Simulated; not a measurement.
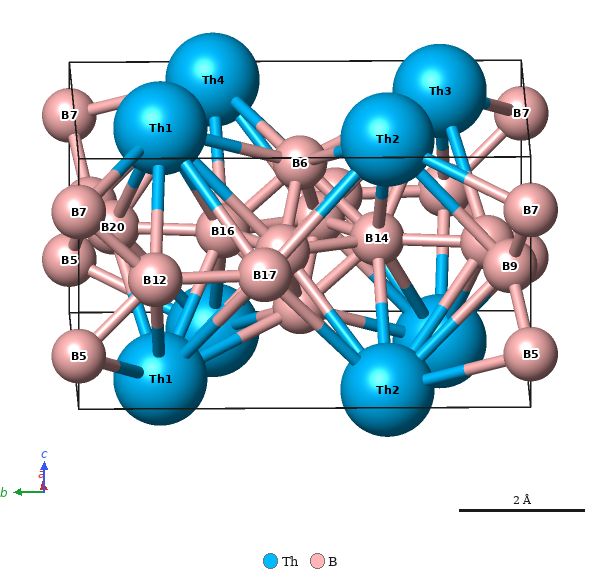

*The structure (ball-and-stick view of the cell of the calculation, seen at an oblique angle; atoms are numbered from 1 in the order of the input).*

**Field-gradient calculation of ThB₄**

ThB₄ (P4/mbm, 20 atoms in the cell), computed with DFT, PBE, plane-wave PAW, default files, scalar-relativistic, no spin polarisation.

The structure derives from an entry of the Crystallography Open Database. Figures and captions count atoms from 1; the log counts them from 0 in places.

The program's output:
```
Th: projections on atomic orbitals take those of the free atom [Xe 4f14 5d10] 5f0 6s2 6p6 6d2 7s2, of charge +0.00 (hamiltonian.pseudopotentials.projection_atoms); the dataset's partial waves leave at most 9.8e-5 of an orbital's norm unspanned inside its sphere
Th: output.efg is read without spin–orbit coupling, which moves field gradients at and beside such atoms by some per cent and up to a factor of two; PAW files take it under magnetization.noncollinear and magnetization.spin_orbit
Engine: dft, aarch64-unknown-linux-gnu
Pseudopotentials: kind: paw
Pseudopotential: Th, paw, valence charge 12, recommended cutoff 420 eV (normal), Th.paw
Pseudopotential: B, paw, valence charge 3, recommended cutoff 420 eV (normal), B.paw
Functional definition: PBE
  parameter kappa = 0.804
  parameter beta = 0.06672455060314922
  exchange = pbe_x(kappa = kappa, mu = beta*pi^2/3)
  correlation = pbe_c(beta = beta)
Crystal: 20 atoms, lattice volume = 216.548 Å³
Basis set: ecut = 420 eV, 4189 PW (Γ), exchange–correlation on 100×100×60 points (8 copies of the dense FFT grid, shifted against one another)
Bands: 68, of which v1, the nominal top of the filled ones, is band 48 counted from 1 (47 counted from 0)
Symmetry: 16 space group operations
Space group: P4/mbm (ITA 127), of the structure as read, at distance tolerance 6.0e-5 Å
k-points: 24 of 112
Non-local potential: Th, projectors of the file, l = 0: 3, l = 1: 2, l = 2: 2, l = 3: 3
Non-local potential: B, projectors of the file, l = 0: 2, l = 1: 2, l = 2: 1
PAW form: soft (Blöchl's): semilocal exchange-correlation on the pseudo side does not see the compensation charge
PAW one-centre angular grid: Th, 590 points (default); XC on 64 Gauss nodes
PAW one-centre angular grid: B, 110 points (default); XC on 64 Gauss nodes
Initial density: superposition of atomic densities (neutral atoms: chi_scale 0, normalization atom), corrected by the library's trained network
Initial wavefunctions: pseudopotential atomic-orbital guess
Functional: x = pbe(κ = 0.804, μ = 0.2195149727645171), c = pbe(β = 0.06672455060314922)
SCF iter   1: F=—  HF=-55441.249199 eV  |F-HF|=—  |Δ(HF+E_count)|=         —  Δρ=4.17e-3  dr2=4.65e-2  ethr=1.77e-3  ⟨swp⟩=5.1  Hψ=7324  notcnv=0  defer=81
preconditioner: auto → Kerker (q_TF=auto, 2.382 Å⁻¹)  [metal: Δε(μ)=0.011 eV  Ē_g=11.143 eV  σ=0.050 eV  W_gap=0.05  n_scr=46 (ndim 8)  ℏωp=23.7 eV  f_vac=0.000  D(μ)=6.35/eV (n_scr^D=38)]
SCF iter   2: F=—  HF=-55441.243424 eV  |F-HF|=—  |Δ(HF+E_count)|=   5.77e-3  Δρ=2.29e-3  dr2=1.41e-2  ethr=4.84e-5  ⟨swp⟩=2.9  Hψ=3192  notcnv=0  defer=185
SCF iter   3: F=—  HF=-55441.240719 eV  |F-HF|=—  |Δ(HF+E_count)|=   2.71e-3  Δρ=3.58e-4  dr2=3.77e-4  ethr=1.47e-5  ⟨swp⟩=2.5  Hψ=2524  notcnv=0  defer=185
SCF iter   4: F=—  HF=-55441.240697 eV  |F-HF|=—  |Δ(HF+E_count)|=   2.12e-5  Δρ=7.71e-5  dr2=1.79e-5  ethr=3.93e-7  ⟨swp⟩=2.5  Hψ=2453  notcnv=0  defer=185
SCF iter   5: F=—  HF=-55441.240529 eV  |F-HF|=—  |Δ(HF+E_count)|=   1.68e-4  Δρ=1.67e-5  dr2=1.10e-6  ethr=1.87e-8  ⟨swp⟩=2.9  Hψ=2620  notcnv=0  defer=188
SCF iter   6: F=-55441.240529 eV  HF=-55441.240529 eV  |F-HF|=1.30e-8  |Δ(HF+E_count)|=   8.35e-8  Δρ=3.39e-6  dr2=3.34e-8  ethr=1.04e-10  ⟨swp⟩=14.8  Hψ=8612  notcnv=0
SCF 1 converged in 6 iterations: F = -55441.240529 eV  dr2 = 3.34e-8
  greatest PAW one-centre occupation: 0.978 electrons in one spin orbital (limit 2), on the Th atom at site 3 (counted from 0), in its partial waves of l = 0
SCF converged after 6 iterations
Free energy (F): -55441.240529 eV
Harris-Foulkes:  -55441.240529 eV  (|F-HF|=1.30e-8)
Internal energy: -55441.191103 eV  (E = F + TS)
E sigma→0 (E₀):  -55441.215816 eV
Entropy (-TS):   -0.049426 eV (-2.471 meV/atom)
Fermi energy:    14.942285 eV
--- Per-component energies (eV) ---
  E_band       = 326.194140
  E_kinetic    = 1713.652819
  E_local      = -1328.754109  (includes V_loc(G=0)·N_el)
  E_nonlocal   = 819.131636
  E_hartree    = 345.844641
  E_xc         = -2082.458858
  E_vxc        = -1337.892586  (∫ρ·V_xc dr)
  E_paw        = -49455.025698  (= ΣΔE_a)
  E_vpaw       = -231.633278  (= ΣTr[D̂ρ^β])
  E_aug_tail   = -0.000048  (compensation charges beyond the density's cutoff)
  E_ewald      = -5453.581487
  E_smearing   = -0.049426  (= −TS)
  E_closure    = -0.000000  (closes the sum)
  Σ components = -55441.240529   (vs F -55441.240529, Δ=0.00e0)
--- Forces (eV/Å), atoms counted from 1 ---
  atom   1  Th     0.15698908     0.15698908     0.00000000
  atom   2  Th    -0.15698908     0.15698908     0.00000000
  atom   3  Th    -0.15698908    -0.15698908     0.00000000
  atom   4  Th     0.15698908    -0.15698908     0.00000000
  atom   5  B      0.00000000     0.00000000    -2.27394863
  atom   6  B      0.00000000     0.00000000     2.27394863
  atom   7  B      0.00000000     0.00000000     2.27394863
  atom   8  B     -0.00000000     0.00000000    -2.27394863
  atom   9  B      1.47529067    -0.06645863     0.00000000
  atom  10  B      0.06645863     1.47529067     0.00000000
  atom  11  B     -1.47529067     0.06645863     0.00000000
  atom  12  B     -0.06645863    -1.47529067     0.00000000
  atom  13  B      1.47529067     0.06645863     0.00000000
  atom  14  B      0.06645863    -1.47529067     0.00000000
  atom  15  B     -1.47529067    -0.06645863     0.00000000
  atom  16  B     -0.06645863     1.47529067     0.00000000
  atom  17  B      0.59022925     0.59022925     0.00000000
  atom  18  B     -0.59022925     0.59022925     0.00000000
  atom  19  B     -0.59022925    -0.59022925     0.00000000
  atom  20  B      0.59022925    -0.59022925     0.00000000
  max |Σ_I F_I| component: 1.11e-16 eV/Å
--- Stress (GPa, compression-positive) ---
        0.957769       0.000000       0.000000
        0.000000       0.957769       0.000000
        0.000000       0.000000       1.621560
  P = ⅓ Tr σ = 1.1790 GPa (11.790 kbar)
--- PAW observables at the nuclei: V_zz in 10²¹ V/m², potentials from the cell's mean, atoms counted from 1 ---
  atom   1  Th V_zz =   +13.892009   η = 0.7418   by run symmetry: allowed
            electrostatic potential = -20420.186394 V   contact ρ = 31074560.938235 e/Å³
  atom   2  Th V_zz =   +13.892009   η = 0.7418   by run symmetry: allowed
            electrostatic potential = -20420.186394 V   contact ρ = 31074560.938235 e/Å³
  atom   3  Th V_zz =   +13.892009   η = 0.7418   by run symmetry: allowed
            electrostatic potential = -20420.186394 V   contact ρ = 31074560.938235 e/Å³
  atom   4  Th V_zz =   +13.892009   η = 0.7418   by run symmetry: allowed
            electrostatic potential = -20420.186394 V   contact ρ = 31074560.938235 e/Å³
  atom   5  B  V_zz =    -0.188540   η = 0.0000   by run symmetry: allowed   C_q = -0.1850 MHz
            electrostatic potential = -333.939461 V   contact ρ = 486.276103 e/Å³
  atom   6  B  V_zz =    -0.188540   η = 0.0000   by run symmetry: allowed   C_q = -0.1850 MHz
            electrostatic potential = -333.939461 V   contact ρ = 486.276103 e/Å³
  atom   7  B  V_zz =    -0.188540   η = 0.0000   by run symmetry: allowed   C_q = -0.1850 MHz
            electrostatic potential = -333.939461 V   contact ρ = 486.276103 e/Å³
  atom   8  B  V_zz =    -0.188540   η = 0.0000   by run symmetry: allowed   C_q = -0.1850 MHz
            electrostatic potential = -333.939461 V   contact ρ = 486.276103 e/Å³
  atom   9  B  V_zz =    +0.452999   η = 0.8430   by run symmetry: allowed   C_q = +0.4446 MHz
            electrostatic potential = -333.784460 V   contact ρ = 486.206376 e/Å³
  atom  10  B  V_zz =    +0.452999   η = 0.8430   by run symmetry: allowed   C_q = +0.4446 MHz
            electrostatic potential = -333.784460 V   contact ρ = 486.206376 e/Å³
  atom  11  B  V_zz =    +0.452999   η = 0.8430   by run symmetry: allowed   C_q = +0.4446 MHz
            electrostatic potential = -333.784460 V   contact ρ = 486.206376 e/Å³
  atom  12  B  V_zz =    +0.452999   η = 0.8430   by run symmetry: allowed   C_q = +0.4446 MHz
            electrostatic potential = -333.784460 V   contact ρ = 486.206376 e/Å³
  atom  13  B  V_zz =    +0.452999   η = 0.8430   by run symmetry: allowed   C_q = +0.4446 MHz
            electrostatic potential = -333.784460 V   contact ρ = 486.206376 e/Å³
  atom  14  B  V_zz =    +0.452999   η = 0.8430   by run symmetry: allowed   C_q = +0.4446 MHz
            electrostatic potential = -333.784460 V   contact ρ = 486.206376 e/Å³
  atom  15  B  V_zz =    +0.452999   η = 0.8430   by run symmetry: allowed   C_q = +0.4446 MHz
            electrostatic potential = -333.784460 V   contact ρ = 486.206376 e/Å³
  atom  16  B  V_zz =    +0.452999   η = 0.8430   by run symmetry: allowed   C_q = +0.4446 MHz
            electrostatic potential = -333.784460 V   contact ρ = 486.206376 e/Å³
  atom  17  B  V_zz =    +0.578521   η = 0.3527   by run symmetry: allowed   C_q = +0.5678 MHz
            electrostatic potential = -333.828017 V   contact ρ = 486.101085 e/Å³
  atom  18  B  V_zz =    +0.578521   η = 0.3527   by run symmetry: allowed   C_q = +0.5678 MHz
            electrostatic potential = -333.828017 V   contact ρ = 486.101085 e/Å³
  atom  19  B  V_zz =    +0.578521   η = 0.3527   by run symmetry: allowed   C_q = +0.5678 MHz
            electrostatic potential = -333.828017 V   contact ρ = 486.101085 e/Å³
  atom  20  B  V_zz =    +0.578521   η = 0.3527   by run symmetry: allowed   C_q = +0.5678 MHz
            electrostatic potential = -333.828017 V   contact ρ = 486.101085 e/Å³
--- Band table (eV; the first three rows and the last of 24) ---
  k-point 0: bands = ["-24.2705", "-24.2031", "-24.2031", "-24.1703", "-3.9162", "-3.1724", "-3.1360", "-3.1360", "-2.5137", "-2.2691", "-2.2404", "-2.2404", "-2.1126", "-2.1022", "-1.9408", "-1.9408", "-0.7710", "0.4076", "4.5980", "4.5980", "4.8052", "6.0242", "6.5119", "6.5119", "6.7600", "7.0483", "7.7905", "8.4328", "8.5877", "8.9654", "8.9654", "10.1380", "10.1638", "10.1638", "10.7296", "10.7386", "10.8453", "10.8453", "11.1946", "11.5775", "11.7282", "11.7282", "11.7512", "12.8095", "12.8095", "13.3788", "13.4608", "15.2756", "15.2756", "15.6058", "16.0000", "16.0000", "16.4761", "16.6064", "16.6064", "16.8245", "16.8843", "17.0260", "17.1222", "17.3451", "17.3451", "17.4490", "17.8364", "17.8700", "17.9969", "18.0396", "18.0623", "18.0623"]
  k-point 1: bands = ["-24.2672", "-24.2000", "-24.2000", "-24.1672", "-3.8438", "-3.1386", "-3.1033", "-3.1033", "-2.8075", "-2.3900", "-2.3900", "-2.2410", "-2.2144", "-2.0830", "-1.9238", "-1.9238", "-0.5213", "0.2269", "4.8759", "4.8759", "4.9443", "5.8304", "6.1030", "6.2202", "6.2202", "6.5320", "8.8040", "8.9763", "9.0113", "9.0113", "9.0469", "10.1487", "10.3908", "10.3908", "10.5880", "10.6214", "10.8642", "10.8642", "11.1410", "11.1410", "11.5499", "11.5877", "11.7873", "12.5116", "13.3506", "13.3506", "14.3549", "15.0276", "15.0499", "15.0499", "15.6754", "15.6754", "16.0326", "16.8039", "17.0153", "17.0153", "17.1393", "17.2869", "17.3979", "17.4703", "17.5452", "17.5452", "17.8045", "17.8285", "17.8341", "17.8458", "17.9223", "17.9223"]
  k-point 2: bands = ["-24.2598", "-24.1930", "-24.1930", "-24.1604", "-3.6610", "-3.2668", "-3.0599", "-3.0274", "-3.0274", "-2.6947", "-2.6947", "-2.5099", "-2.1419", "-2.0393", "-1.8863", "-1.8863", "-0.1870", "-0.0884", "4.6770", "5.2946", "5.2946", "5.3608", "5.8505", "5.9397", "5.9397", "6.3200", "9.1065", "9.1065", "9.5596", "9.7768", "9.8974", "9.8974", "10.0604", "10.2394", "10.4094", "10.8252", "10.8252", "10.8329", "11.1897", "11.1897", "11.3608", "11.7951", "11.9037", "12.6774", "14.0969", "14.0969", "14.1010", "14.4093", "14.4093", "15.3278", "15.3534", "16.1793", "16.1793", "16.9616", "17.1302", "17.1671", "17.1671", "17.4135", "17.4874", "17.5832", "17.6499", "17.6837", "17.7545", "17.7545", "17.7931", "17.8354", "17.8880", "17.8880"]
  k-point 23: bands = ["-24.2041", "-24.2041", "-24.1880", "-24.1880", "-3.1312", "-3.1312", "-3.0356", "-3.0356", "-2.9615", "-2.9615", "-2.6644", "-2.6644", "-2.5554", "-2.5554", "-2.0169", "-2.0169", "-0.0872", "-0.0872", "5.2296", "5.2296", "5.2334", "5.2334", "5.7178", "5.7178", "6.8851", "6.8851", "7.5369", "7.5369", "9.1014", "9.1014", "9.7193", "9.7193", "10.7666", "10.7666", "10.8301", "10.8301", "11.4603", "11.4603", "11.5301", "11.5301", "12.5269", "12.5269", "12.6481", "12.6481", "13.0406", "13.0406", "15.6721", "15.6721", "15.8117", "15.8117", "16.1594", "16.1594", "17.0072", "17.0072", "17.0202", "17.0202", "17.0217", "17.0217", "17.1863", "17.1863", "17.2701", "17.2701", "17.5502", "17.5502", "17.6414", "17.6414", "17.8543", "17.8543"]
--- Löwdin populations: 20 sites ---
  site symbol       q [e]
     0     Th     11.2946
     1     Th     11.2946
     2     Th     11.2946
     3     Th     11.2946
     4      B      3.1270
     5      B      3.1270
     6      B      3.1270
     7      B      3.1270
     8      B      3.1198
     9      B      3.1198
    10      B      3.1198
    11      B      3.1198
    12      B      3.1198
    13      B      3.1198
    14      B      3.1198
    15      B      3.1198
    16      B      3.2646
    17      B      3.2646
    18      B      3.2646
    19      B      3.2646
  spilling = 0.003093 (of n_electrons = 96.000000)
```

File populations.tsv:
```
# site	symbol	l	j	q
# orbitals = lowdin
# n_electrons = 96.000000
# spilling = 0.003093
# projection_atom_Th: [Xe 4f14 5d10] 5f0 6s2 6p6 6d2 7s2
0	Th	0_6S	-	1.889017
0	Th	0_7S	-	0.318488
0	Th	1_6P	-	5.925942
0	Th	2_6D	-	2.442511
0	Th	3_5F	-	0.718663
1	Th	0_6S	-	1.889017
1	Th	0_7S	-	0.318488
1	Th	1_6P	-	5.925942
1	Th	2_6D	-	2.442511
1	Th	3_5F	-	0.718663
2	Th	0_6S	-	1.889017
2	Th	0_7S	-	0.318488
2	Th	1_6P	-	5.925942
2	Th	2_6D	-	2.442511
2	Th	3_5F	-	0.718663
3	Th	0_6S	-	1.889017
3	Th	0_7S	-	0.318488
3	Th	1_6P	-	5.925942
3	Th	2_6D	-	2.442511
3	Th	3_5F	-	0.718663
4	B	0_2S	-	0.610255
4	B	1_2P	-	2.516724
5	B	0_2S	-	0.610255
5	B	1_2P	-	2.516724
6	B	0_2S	-	0.610255
6	B	1_2P	-	2.516724
7	B	0_2S	-	0.610255
7	B	1_2P	-	2.516724
8	B	0_2S	-	0.639965
8	B	1_2P	-	2.479815
9	B	0_2S	-	0.639965
9	B	1_2P	-	2.479815
10	B	0_2S	-	0.639965
10	B	1_2P	-	2.479815
11	B	0_2S	-	0.639965
11	B	1_2P	-	2.479815
12	B	0_2S	-	0.639965
12	B	1_2P	-	2.479815
13	B	0_2S	-	0.639965
13	B	1_2P	-	2.479815
14	B	0_2S	-	0.639965
14	B	1_2P	-	2.479815
15	B	0_2S	-	0.639965
15	B	1_2P	-	2.479815
16	B	0_2S	-	0.716070
16	B	1_2P	-	2.548543
17	B	0_2S	-	0.716070
17	B	1_2P	-	2.548543
18	B	0_2S	-	0.716070
18	B	1_2P	-	2.548543
19	B	0_2S	-	0.716070
19	B	1_2P	-	2.548543
```

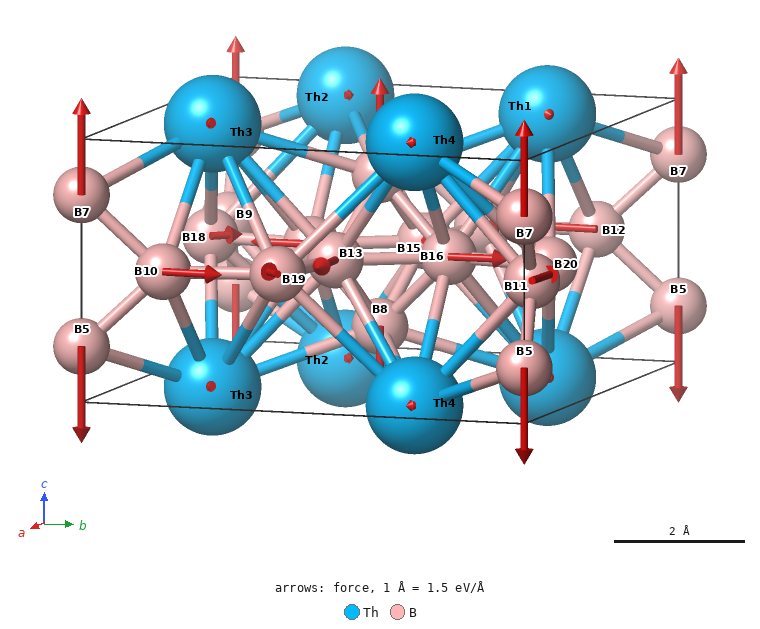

*Forces on the atoms as red arrows (ball-and-stick view of the cell of the calculation, seen slightly off an axis; atoms are numbered from 1 in the order of the input).*

The largest act on B5, B6, B7, B8 (2.27 eV/Å); B9, B10, B11, B12, B13, B14 and 2 more (1.48 eV/Å); B17, B18, B19, B20 (0.83 eV/Å). The geometry is not a stationary point of this energy.

This output came from the following input.

Input file:
```yaml
crystal:
  lattice:
    - [7.256, 0.0, 0.0]
    - [0.0, 7.256, 0.0]
    - [0.0, 0.0, 4.113]
  atoms:
    - { symbol: Th, position: [0.313, 0.813, 0.0] }
    - { symbol: Th, position: [0.187, 0.313, 0.0] }
    - { symbol: Th, position: [0.687, 0.187, 0.0] }
    - { symbol: Th, position: [0.813, 0.687, 0.0] }
    - { symbol: B, position: [0.0, 0.0, 0.212] }
    - { symbol: B, position: [0.5, 0.5, 0.788] }
    - { symbol: B, position: [0.0, 0.0, 0.788] }
    - { symbol: B, position: [0.5, 0.5, 0.212] }
    - { symbol: B, position: [0.17, 0.042, 0.5] }
    - { symbol: B, position: [0.958, 0.17, 0.5] }
    - { symbol: B, position: [0.83, 0.958, 0.5] }
    - { symbol: B, position: [0.042, 0.83, 0.5] }
    - { symbol: B, position: [0.67, 0.458, 0.5] }
    - { symbol: B, position: [0.458, 0.33, 0.5] }
    - { symbol: B, position: [0.33, 0.542, 0.5] }
    - { symbol: B, position: [0.542, 0.67, 0.5] }
    - { symbol: B, position: [0.087, 0.587, 0.5] }
    - { symbol: B, position: [0.413, 0.087, 0.5] }
    - { symbol: B, position: [0.913, 0.413, 0.5] }
    - { symbol: B, position: [0.587, 0.913, 0.5] }
kpoints:
  mp_grid: { grid: [4, 4, 7] }
scf:
  occupations: { method: fermi_dirac, width: 0.05 }
hamiltonian:
  xc: pbe
  pseudopotentials: { kind: paw }
output:
  forces: true
  stress: true
  populations: true
  efg: { quadrupole_moments_barn: { B: 0.04059 }, contact_densities: true }
```

Command:
```bash
dft run input.yaml --threads 1 --pin off --max-ram 3072MiB --backend cpu --events-out ev --progress --plain --runs-dir out
```

Summary:

| quantity | value |
| --- | --- |
| outcome | converged |
| space group (tolerance 0.01 Å) | P4/mbm (127) |
| electrons treated | 96 |
| free energy | −55441.2405 eV |
| Fermi energy | 14.942 eV |
| pressure | 1.18 GPa |
| field gradient V_zz (10²¹ V/m²) | Th 13.89, Th 13.89, Th 13.89, Th 13.89, B −0.19, B −0.19, B −0.19, B −0.19 (the first 8 of 20 sites) |
| largest force (length of the vector) | 2.274 eV/Å |
| hardware | 1 thread of Arm Neoverse V1, 24 GiB of memory available, shared host |
| wall time | 42 s |
| peak memory | 0.67 GiB |

Notes:

The program warns: the field gradients leave out spin–orbit coupling. Spin–orbit coupling is left out, which matters for Th.
